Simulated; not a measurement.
# Phonon dispersion of MgS

MgS, cubic, space group F4̄3m (No. 216); a = 5.652 Å. The plot shows phonons computed with PBEsol by density-functional perturbation theory on 4 × 4 × 4 wavevectors (a plane-wave cutoff of 420 eV and 8 × 8 × 8 k-points), at the computed lattice constants.

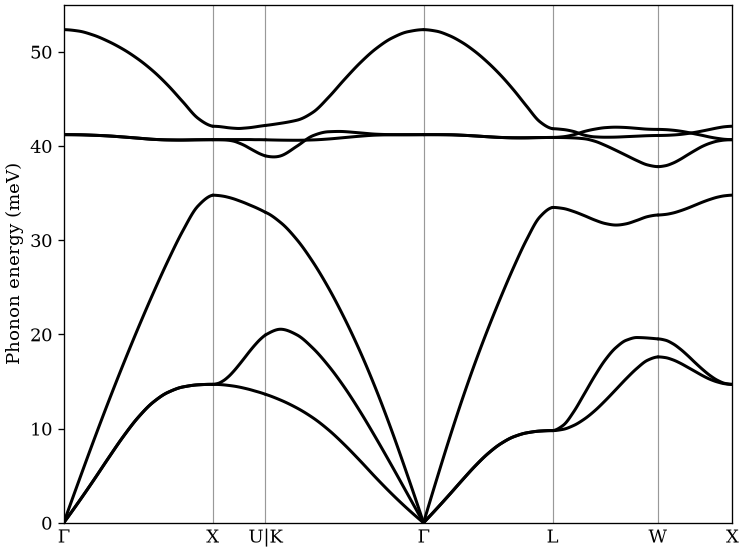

A gap from 34.8 to 37.8 meV parts the acoustic from the optical branches on these lines. The slopes of the acoustic branches next to Γ give speeds of sound towards X of 3.0 km/s for the two transverse waves and 6.0 km/s for the longitudinal one. Along Γ–X, for example, the two lowest branches coincide: they are the transverse acoustic pair, which reaches 14.7 meV at X. The zero-point energy comes to 45.2 meV per atom. The LO–TO splitting is included. It puts the highest mode at Γ, approached from X, at 52.3 meV; without it all modes there would lie at 41.2 meV or below.

| point | frequencies (meV) |
| --- | --- |
| Γ | 0.0 (3×), 41.2 (2×), 52.3 |
| X | 14.7 (2×), 34.8, 40.7 (2×), 42.1 |
| U, K | 13.6, 19.9, 33.0, 38.9, 40.7, 42.2 |
| L | 9.8 (2×), 33.5, 40.9 (2×), 41.8 |
| W | 17.6, 19.5, 32.7, 37.8, 41.1, 41.8 |

This is not the usual form of MgS, which has the space group Fm3̄m.

Cost of the run (DFPT phonons, PBEsol, MgS, 2 atoms, k-mesh 8×8×8, cutoff 420 eV, q-mesh 4×4×4): 85 s of wall time on 4 threads of AMD EPYC 7R43 (Zen 3), shared host.
